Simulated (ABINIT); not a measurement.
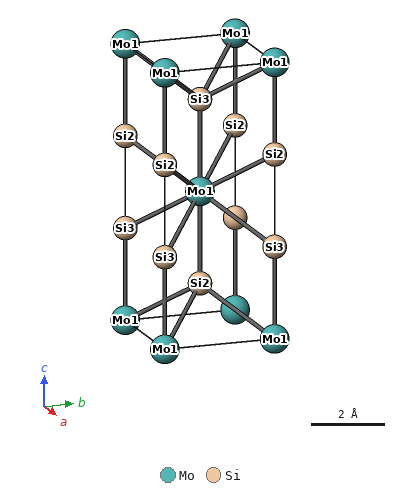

**Figure 1.** The input geometry (ball-and-stick view of the cell 2 times as large as that of the calculation, set on its symmetry axes, seen slightly off an axis; atoms are numbered from 1 in the order of the input). An atom can appear more than once, as a periodic image.

**MoSi₂: positron calculation (part 1 of 2)**

The run: positron calculation of MoSi₂ (I4/mmm, 3 atoms in the cell). Method and program: Kohn-Sham DFT of a periodic cell, PBE, JTH PAW PBE v2.0, no spin polarisation (ABINIT 10.8.3).

The structure derives from an entry of the Crystallography Open Database.

**Input file**
```
ndtset 2

pp_dirpath "./"
pseudos "Mo.GGA_PBE-JTH.xml, Si.GGA_PBE-JTH.xml"

acell 3*1.0 Angstrom
rprim
    -1.6000000000     1.6000000000     3.9305000000
     1.6000000000    -1.6000000000     3.9305000000
     1.6000000000     1.6000000000    -3.9305000000
ntypat 2
znucl 42 14
natom 3
typat 1 2 2
xred
            0.0            0.0            0.0
   0.6670000000   0.6670000000            0.0
   0.3330000000   0.3330000000            0.0

ecut 13.0
pawecutdg 26.0

ixc 11

nstep 80

iomode 3
prteig 0
prtebands 0
prtwf 0

kptopt1 1
ngkpt1 8 8 8
nshiftk1 1
shiftk1 0.0 0.0 0.0
nband1 15
occopt1 3
tsmear1 0.05 eV
tolvrs1 1.0e-10
prtden1 1

positron2 1
ixcpositron2 11
getden2 1
kptopt2 0
nkpt2 1
kpt2 0.0 0.0 0.0
nband2 1
occopt2 2
occ2 1.0
posocc2 1.0
toldfe2 1.0e-7
nline2 10
nnsclo2 2
optforces2 0
optstress2 0
prtden2 0
```

Launched with:
```bash
abinit run.abi > log 2>&1
```

**Log**
```
.Version 10.8.3 of ABINIT
 DATASET    1 : space group I4/m m m (#139); Bravais tI (body-center tetrag.)
================================================================================
 Values of the parameters that define the memory need for DATASET  1.
     intxc =       0    ionmov =       0      iscf =      17    lmnmax =      18
     lnmax =       6     mgfft =      30  mpssoang =       3    mqgrid =    3001
     natom =       3  nloc_mem =       2    nspden =       1   nspinor =       1
    nsppol =       1      nsym =      16    n1xccc =       1    ntypat =       2
    occopt =       3   xclevel =       2
       mpw =         618          nfft =       27000          nkpt =          59
 PAW method is used; the additional fine FFT grid is defined by:
   mgfftf=        40    nfftf =     64000
================================================================================
================================================================================

 DATASET    2 : space group I4/m m m (#139); Bravais tI (body-center tetrag.)
================================================================================
 Values of the parameters that define the memory need for DATASET  2.
     intxc =       0    ionmov =       0      iscf =      17    lmnmax =      18
     lnmax =       6     mgfft =      30  mpssoang =       3    mqgrid =    3001
     natom =       3  nloc_mem =       2    nspden =       1   nspinor =       1
    nsppol =       1      nsym =      16    n1xccc =       1    ntypat =       2
    occopt =       2   xclevel =       2
       mpw =         293          nfft =       27000          nkpt =           1
 PAW method is used; the additional fine FFT grid is defined by:
   mgfftf=        40    nfftf =     64000
================================================================================
================================================================================

--------------------------------------------------------------------------------
------------- Echo of variables that govern the present computation ------------
--------------------------------------------------------------------------------
 -outvars: echo values of preprocessed input variables --------
            acell      1.8897261259E+00  1.8897261259E+00  1.8897261259E+00 Bohr
              amu      9.59400000E+01  2.80855000E+01
             ecut      1.30000000E+01 Hartree
           getden1          0
           getden2          1
                       outvar_i_n : Printing only first  50 k-points.
              ixc          11
      ixcpositron1          1
      ixcpositron2         11
           jdtset        1    2
                       outvar_i_n : Printing only first  50 k-points.
           kptopt1          1
           kptopt2          0
         kptrlatt        8    0    0      0    8    0      0    0    8
          kptrlen1     4.83769888E+01
          kptrlen2     3.00000000E+01
            natom           3
            nband1         15
            nband2          1
           ndtset           2
            ngfft          30      30      30
          ngfftdg          40      40      40
             nkpt1         59
             nkpt2          1
            nline1          4
            nline2         10
           nnsclo1          0
           nnsclo2          2
            nstep          80
             nsym          16
           ntypat           2
                       prtocc : prtvol=0, do not print more k-points.
           occopt1          3
           occopt2          2
        optforces1          2
        optforces2          0
        optstress1          1
        optstress2          0
        pawecutdg      2.60000000E+01 Hartree
         positron1          0
         positron2          1
           prtden1          1
           prtden2          0
        prtebands           0
           prteig           0
            prtwf           0
            rprim     -1.6000000000E+00  1.6000000000E+00  3.9305000000E+00
                       1.6000000000E+00 -1.6000000000E+00  3.9305000000E+00
                       1.6000000000E+00  1.6000000000E+00 -3.9305000000E+00
           shiftk1     0.00000000E+00  0.00000000E+00  0.00000000E+00
           shiftk2     5.00000000E-01  5.00000000E-01  5.00000000E-01
          spgroup         139
           toldfe1     0.00000000E+00 Hartree
           toldfe2     1.00000000E-07 Hartree
           tolvrs1     1.00000000E-10
           tolvrs2     0.00000000E+00
           tsmear1     1.83746611E-03 Hartree
           tsmear2     1.00000000E-02 Hartree
            typat      1  2  2
           useylm           1
                       outvars : Printing only first  50 k-points.
           xangst      0.0000000000E+00  0.0000000000E+00  0.0000000000E+00
                      -1.6010804650E-16  7.3892566348E-17  5.2432870000E+00
                      -2.4790727546E-17 -1.8252383232E-17  2.6177130000E+00
            xcart      0.0000000000E+00  0.0000000000E+00  0.0000000000E+00
                      -3.0256035843E-16  1.3963671314E-16  9.9083764295E+00
                      -4.6847685524E-17 -3.4492005453E-17  4.9467606462E+00
             xred      0.0000000000E+00  0.0000000000E+00  0.0000000000E+00
                       6.6700000000E-01  6.6700000000E-01 -2.6942337546E-17
                       3.3300000000E-01  3.3300000000E-01 -1.3450972118E-17
            znucl       42.00000   14.00000

================================================================================

 chkinp: Checking input parameters for consistency, jdtset=   1.

 chkinp: Checking input parameters for consistency, jdtset=   2.

================================================================================
== DATASET  1 ==================================================================

--- !DatasetInfo
iteration_state: {dtset: 1, }
dimensions: {natom: 3, nkpt: 59, mband: 15, nsppol: 1, nspinor: 1, nspden: 1, mpw: 618, }
cutoff_energies: {ecut:  13.0, pawecutdg:  26.0, }
electrons: {nelect:   2.20000000E+01, charge:   0.00000000E+00, occopt:   3.00000000E+00, tsmear:   1.83746611E-03, }
meta: {optdriver: 0, ionmov: 0, optcell: 0, iscf: 17, paral_kgb: 0, }
...

 Exchange-correlation functional for the present dataset will be:
  GGA: Perdew-Burke-Ernzerhof functional - ixc=11
  J.P.Perdew, K.Burke, M.Ernzerhof, PRL 77, 3865 (1996)

 Real(R)+Recip(G) space primitive vectors, cartesian coordinates (Bohr,Bohr^-1):
 R(1)= -3.0235618  3.0235618  7.4275685  G(1)=  0.0000000  0.1653679  0.0673168
 R(2)=  3.0235618 -3.0235618  7.4275685  G(2)=  0.1653679  0.0000000  0.0673168
 R(3)=  3.0235618  3.0235618 -7.4275685  G(3)=  0.1653679  0.1653679  0.0000000
 Unit cell volume ucvol=  2.7160913E+02 bohr^3
 Angles (23,13,12)=  1.38683989E+02  1.38683989E+02  5.98570360E+01 degrees

 Coarse grid specifications (used for wave-functions):

 getcut: wavevector=  0.0000  0.0000  0.0000  ngfft=  30  30  30
         ecut(hartree)=     13.000   => boxcut(ratio)=   2.15847

 Fine grid specifications (used for densities):

 getcut: wavevector=  0.0000  0.0000  0.0000  ngfft=  40  40  40
         ecut(hartree)=     26.000   => boxcut(ratio)=   2.03332

--- Pseudopotential description ------------------------------------------------
- pspini: atom type   1  psp file is ./Mo.GGA_PBE-JTH.xml
 Pseudopotential format is: paw10
 basis_size (lnmax)=  6 (lmn_size= 18), orbitals=   0   0   1   1   2   2
 Spheres core radius: rc_sph= 2.20740211
 Shapefunction is SIN type: shapef(r)=[sin(pi*r/rshp)/(pi*r/rshp)]**2
 Radius for shape functions =  1.91008465
 Compensation charge density is not taken into account in XC energy/potential

- pspini: atom type   2  psp file is ./Si.GGA_PBE-JTH.xml
 Pseudopotential format is: paw10
 basis_size (lnmax)=  4 (lmn_size=  8), orbitals=   0   0   1   1
 Spheres core radius: rc_sph= 1.90944987
 Shapefunction is BESSEL type: shapef(r,l)=aa(1,l)*jl(q(1,l)*r)+aa(2,l)*jl(q(2,l)*r)
 Radius for shape functions =  1.60149249
 Compensation charge density is not taken into account in XC energy/potential

   8.17777348E+02                                ecore*ucvol(ha*bohr**3)
--------------------------------------------------------------------------------

================================================================================

--- !BeginCycle
iteration_state: {dtset: 1, }
solver: {iscf: 17, nstep: 80, nline: 4, wfoptalg: 10, }
tolerances: {tolvrs: 1.00E-10, }
...

     iter   Etot(hartree)      deltaE(h)  residm     nres2
 ETOT  1  -76.546947180170    -7.655E+01 1.716E+00 9.728E+00
 ETOT  2  -76.878624475616    -3.317E-01 2.586E-02 2.840E+00
 ETOT  3  -76.870956568175     7.668E-03 2.939E-02 3.353E-01
 ETOT  4  -76.871001995911    -4.543E-05 5.717E-03 2.111E-02
 ETOT  5  -76.871393262463    -3.913E-04 2.214E-03 3.129E-03
 ETOT  6  -76.871505297599    -1.120E-04 3.022E-03 3.472E-03
 ETOT  7  -76.871526683828    -2.139E-05 2.647E-03 1.859E-05
 ETOT  8  -76.871541513336    -1.483E-05 1.979E-03 1.620E-04
 ETOT  9  -76.871545768611    -4.255E-06 7.509E-04 1.034E-06
 ETOT 10  -76.871547473462    -1.705E-06 5.023E-04 2.434E-05
 ETOT 11  -76.871548102115    -6.287E-07 5.013E-04 2.351E-07
 ETOT 12  -76.871548387709    -2.856E-07 2.201E-04 1.818E-07
 ETOT 13  -76.871548505157    -1.174E-07 4.174E-04 6.566E-09
 ETOT 14  -76.871548558074    -5.292E-08 1.672E-04 2.034E-08
 ETOT 15  -76.871548583139    -2.507E-08 2.939E-04 1.267E-08
 ETOT 16  -76.871548595370    -1.223E-08 1.104E-04 3.011E-08
 ETOT 17  -76.871548601547    -6.177E-09 1.846E-04 8.368E-09
 ETOT 18  -76.871548604667    -3.120E-09 6.676E-05 1.759E-08
 ETOT 19  -76.871548606277    -1.610E-09 1.084E-04 9.890E-09
 ETOT 20  -76.871548607110    -8.325E-10 3.839E-05 1.240E-08
 ETOT 21  -76.871548607543    -4.330E-10 6.137E-05 9.992E-09
 ETOT 22  -76.871548607774    -2.316E-10 2.153E-05 1.087E-08
 ETOT 23  -76.871548607888    -1.133E-10 3.415E-05 6.049E-09
 ETOT 24  -76.871548607964    -7.630E-11 1.194E-05 1.167E-08
 ETOT 25  -76.871548608003    -3.909E-11 1.887E-05 1.352E-08
 ETOT 26  -76.871548608017    -1.364E-11 6.593E-06 1.081E-08
 ETOT 27  -76.871548608019    -2.359E-12 1.041E-05 6.550E-09
 ETOT 28  -76.871548608013     6.352E-12 3.640E-06 8.825E-12

 At SCF step   28       nres2   =  8.83E-12 < tolvrs=  1.00E-10 =>converged.

 Cartesian components of stress tensor (hartree/bohr^3)
  sigma(1 1)= -9.00080179E-05  sigma(3 2)=  0.00000000E+00
  sigma(2 2)= -9.00080179E-05  sigma(3 1)=  0.00000000E+00
  sigma(3 3)= -3.94340253E-05  sigma(2 1)=  0.00000000E+00

--- !ResultsGS
iteration_state: {dtset: 1, }
comment   : Summary of ground state results
lattice_vectors:
- [ -3.0235618,   3.0235618,   7.4275685, ]
- [  3.0235618,  -3.0235618,   7.4275685, ]
- [  3.0235618,   3.0235618,  -7.4275685, ]
lattice_lengths: [   8.57045,    8.57045,    8.57045, ]
lattice_angles: [138.684, 138.684,  59.857, ] # degrees, (23, 13, 12)
lattice_volume:   2.7160913E+02
convergence: {deltae:  6.352E-12, res2:  8.825E-12, residm:  3.640E-06, diffor: null, }
etotal    :  -7.68715486E+01
entropy   :   0.00000000E+00
fermie    :   4.44875439E-01
cartesian_stress_tensor: # hartree/bohr^3
- [ -9.00080179E-05,   0.00000000E+00,   0.00000000E+00, ]
- [  0.00000000E+00,  -9.00080179E-05,   0.00000000E+00, ]
- [  0.00000000E+00,   0.00000000E+00,  -3.94340253E-05, ]
pressure_GPa:   2.1521E+00
xred      :
- [  0.0000E+00,   0.0000E+00,   0.0000E+00, Mo]
- [  6.6700E-01,   6.6700E-01,  -2.6942E-17, Si]
- [  3.3300E-01,   3.3300E-01,  -1.3451E-17, Si]
cartesian_forces: # hartree/bohr
- [ -0.00000000E+00,  -5.78241159E-19,  -2.89120579E-19, ]
- [ -4.19335887E-20,  -1.48753649E-18,  -5.92038781E-03, ]
- [  4.19335887E-20,   2.06577764E-18,   5.92038781E-03, ]
force_length_stats: {min:   6.46493269E-19, max:   5.92038781E-03, mean:   3.94692521E-03, }
...

 Integrated electronic density in atomic spheres:
 ------------------------------------------------
 Atom  Sphere_radius  Integrated_density
    1        2.20740         11.38656922
    2        1.90945          1.53659095
    3        1.90945          1.53659095

================================================================================

 ----iterations are completed or convergence reached----
```

Time and hardware: the ABINIT run behind this (3 atoms in its input) took 45 s of wall time on one thread of Intel Xeon 6975P-C (Granite Rapids). The host was shared, so the time is rough.
